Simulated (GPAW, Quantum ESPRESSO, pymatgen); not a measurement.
# How much do settings move the PBEsol cell of V3Ge?, part 2 of 2

A determination of V3Ge (Zeitschrift fuer Naturforschung, Teil A. Physikalische Chemie, Kosmophysik (2,1947-32,1977) 24 1134 1969; from the Crystallography Open Database) has the symmetry Pm-3n by its coordinates and, in the standard setting, a = 4.7800 Å; the temperature isn't stated. The entry comes from a compilation or from a paper whose title names another subject. Of 3 other database entries left by a screen for date, conditions and known doubts (one for each paper, copies merged, outliers from papers on other subjects dropped), 3 agree within 0.3 % on the edges; their volumes differ by -0.8 to +0.3 %. The edges are given to two decimals, so volume errors under about 0.3 % aren't resolved. The runs start from another database entry of the same phase, one of these (a = 4.7750 Å). The calculations give a static lattice, without the thermal and zero-point expansion that the measured cell holds, so a cell somewhat smaller than measured can be the better one. Before PBEsol is judged against this, how far do numerical settings move its result?

Plane-wave DFT relaxations.

So far. Step 4 (PBEsol, cutoff 735 eV): PBEsol, cutoff 735 eV: volume error -4.7 %, against -4.7 % for PBEsol; the edges move by 0.00 % at most. Step 5 (PBEsol, k-mesh 5×5×5): PBEsol, k-mesh 5×5×5: volume error -4.7 %, against -4.7 % for PBEsol; the edges move by 0.01 % at most.

**6. PBEsol, k-mesh 9×9×9**

Level of this step: DFT, PBEsol, plane waves, GBRV 1.5 ultrasoft potentials, scalar-relativistic, ferromagnetic start, cell and ions relaxed at zero pressure, no thermal or zero-point expansion (Quantum ESPRESSO).

This run takes the base input with another k-mesh, to see whether the cell has converged in Brillouin-zone sampling.

Contents of pw.in:

```
&control
  calculation = 'vc-relax'
  pseudo_dir = './'
  outdir = './tmp'
  disk_io = 'none'
  tstress = .true.
  tprnfor = .true.
  forc_conv_thr = 3.89e-04
  etot_conv_thr = 1.0e-4
  nstep = 60
/
&system
  ibrav = 0
  nat = 8
  ntyp = 2
  ecutwfc = 40
  ecutrho = 240
  occupations = 'smearing'
  smearing = 'fd'
  degauss = 0.00367
  nspin = 2
  starting_magnetization(1) = 0.40
/
&electrons
  conv_thr = 4.0e-08
  mixing_beta = 0.4
  electron_maxstep = 120
/
&ions
/
&cell
  press_conv_thr = 0.15
/
ATOMIC_SPECIES
  V 50.941 v_pbesol_v1.4.uspp.F.UPF
  Ge 72.630 ge_pbesol_v1.4.uspp.F.UPF
CELL_PARAMETERS angstrom
  4.77500000 0.00000000 0.00000000
  0.00000000 4.77500000 0.00000000
  0.00000000 0.00000000 4.77500000
ATOMIC_POSITIONS crystal
  V 0.25000000 0.00000000 0.50000000
  V 0.50000000 0.75000000 0.00000000
  V 0.75000000 0.00000000 0.50000000
  V 0.50000000 0.25000000 0.00000000
  V 0.00000000 0.50000000 0.75000000
  V 0.00000000 0.50000000 0.25000000
  Ge 0.00000000 0.00000000 0.00000000
  Ge 0.50000000 0.50000000 0.50000000
K_POINTS automatic
  9 9 9 0 0 0
```

Run with:

```
$ OMP_NUM_THREADS=1 mpirun -n 8 pw.x -nk 8 -in pw.in > pw.x.log
```

Log:

```text
[banner, memory and clock lines left out]
Program PWSCF v.7.5 starts

          URL

     Message from routine setup:
     using ibrav=0 with symmetry is DISCOURAGED, use correct ibrav instead

     G-vector sticks info

     bravais-lattice index     =            0
     lattice parameter (alat)  =       9.0234  a.u.
     unit-cell volume          =     734.7113 (a.u.)^3
     number of atoms/cell      =            8
[...]
Computing stress (Cartesian axis) and pressure

     negative rho (up, down):  4.538E-03 4.538E-03
          total   stress  (Ry/bohr**3)                   (kbar)     P=        0.26
[...]
0.00000000   0.00000176   0.00000000            0.00        0.26        0.00
   0.00000000   0.00000000   0.00000176            0.00        0.00        0.26

     Message from routine punch:
     Nothing written, as per user request (disk_io='none')

     [... timings left out ...]
[key lines of the parts left out:]
!    total energy              =   -1296.50603939 Ry
total magnetization       =     0.00 Bohr mag/cell
the Fermi energy is    17.0509 ev
convergence has been achieved in  13 iterations
```

It took 3.3 min on 8 MPI ranks of Arm Neoverse V2, shared host; peak memory 1.1 GiB.

Conventional cell: a = 4.7034 Å (-1.60 %); volume 13.006 Å³ an atom; the starting moments died out.

PBEsol, k-mesh 9×9×9: volume error -4.7 %, against -4.7 % for PBEsol; the edges move by 0.01 % at most.

**7. PBEsol (QE, PseudoDojo)**

Quantum ESPRESSO runs PBEsol again with another set of potentials, PseudoDojo 0.4.1 norm-conserving, and a cutoff of 1143 eV that wasn't tested.

Changes to pw.in since step 6:

```diff
@@ -15,4 +15,4 @@
   ntyp = 2
-  ecutwfc = 40
-  ecutrho = 240
+  ecutwfc = 84
+  ecutrho = 336
   occupations = 'smearing'
@@ -34,4 +34,4 @@
 ATOMIC_SPECIES
-  V 50.941 v_pbesol_v1.4.uspp.F.UPF
-  Ge 72.630 ge_pbesol_v1.4.uspp.F.UPF
+  V 50.941 V.upf
+  Ge 72.630 Ge.upf
 CELL_PARAMETERS angstrom
@@ -50,2 +50,2 @@
 K_POINTS automatic
-  9 9 9 0 0 0
+  7 7 7 0 0 0
```

Log:

```text
[banner, memory and clock lines left out]
Program PWSCF v.7.5 starts

          URL

     Message from routine setup:
     using ibrav=0 with symmetry is DISCOURAGED, use correct ibrav instead

     G-vector sticks info

     bravais-lattice index     =            0
     lattice parameter (alat)  =       9.0234  a.u.
     unit-cell volume          =     734.7113 (a.u.)^3
     number of atoms/cell      =            8
[...]
Computing stress (Cartesian axis) and pressure

          total   stress  (Ry/bohr**3)                   (kbar)     P=       -0.13
[...]
0.00000000  -0.00000085   0.00000000            0.00       -0.13        0.00
   0.00000000   0.00000000  -0.00000085            0.00        0.00       -0.13

     Message from routine punch:
     Nothing written, as per user request (disk_io='none')

     [... timings left out ...]
[key lines of the parts left out:]
!    total energy              =   -1241.70863054 Ry
total magnetization       =     0.00 Bohr mag/cell
the Fermi energy is    17.5449 ev
convergence has been achieved in  12 iterations
```

Run time: 6.6 min. Hardware: 8 MPI ranks; peak memory 1.6 GiB; 53 min of CPU time.

Conventional cell: a = 4.7061 Å (-1.55 %); volume 13.028 Å³ an atom; the starting moments died out.

PBEsol (QE, PseudoDojo): volume error -4.6 %, against -4.7 % for PBEsol; the edges move by 0.05 % at most.

**8. Side by side**

| run | Δa (%) | ΔV (%) | wall time |
| --- | --- | --- | --- |
| PBEsol | -1.60 | -4.7 | 1.8 min |
| PBEsol, k-mesh 4×4×4 | -1.63 | -4.8 | 70 s |
| PBEsol, cutoff 735 eV | -1.59 | -4.7 | 3 min |
| PBEsol, k-mesh 5×5×5 | -1.59 | -4.7 | 76 s |
| PBEsol, k-mesh 9×9×9 | -1.60 | -4.7 | 3.3 min |
| PBEsol (QE, PseudoDojo) | -1.55 | -4.6 | 6.6 min |

Quantum ESPRESSO times are on 8 MPI ranks of Arm Neoverse V2, shared host.

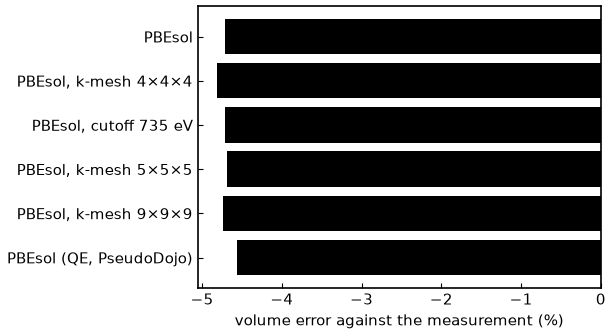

Volume error of each run; bars to the left are cells smaller than measured.

**9. Outcome**

```
measured volume                  : 13.652 Å³ an atom
PBEsol, base settings            : 13.009 Å³ an atom (-4.7 %)
range over the runs of the table : -4.8 to -4.6 %
```

What this shows: Among the runs of the table, settings and potentials move the PBEsol volume by 0.1 points at most (PBEsol (QE, PseudoDojo)) and single edges by 0.05 %, against a volume error of -4.7 % in the base run. A denser mesh and a higher cutoff move no edge by more than 0.01 %. With other potentials the volume differs by +0.1 points (PBEsol (QE, PseudoDojo)); their own cutoffs and meshes weren't tested, so this compares set-ups and not programs. Thermal and zero-point motion add to the measured volume, from a few tenths of a percent in stiff or open networks to a few percent in soft salts, soft metals and crystals of the lightest elements. A static lattice lacks it, so the fair target lies below the measured volume, by an amount that wasn't calculated. The other entries differ from the reference by up to 0.8 % in volume. The series held 10 more runs that this account leaves out, of which 2 used unsound settings on purpose and 1 other didn't finish. Their results may lie outside the ranges given here.

[Logs are printed without paths, hosts, clocks, repeated set-up lines and the standing remarks that a program may print on its own settings, such as how far it seeks lower states.]

[Hosts, paths, dates, database ids (printed as entryN), source tags and the programs' standing remarks are cut or masked in the printed files.]

[Quantum ESPRESSO's closing line is left out.]
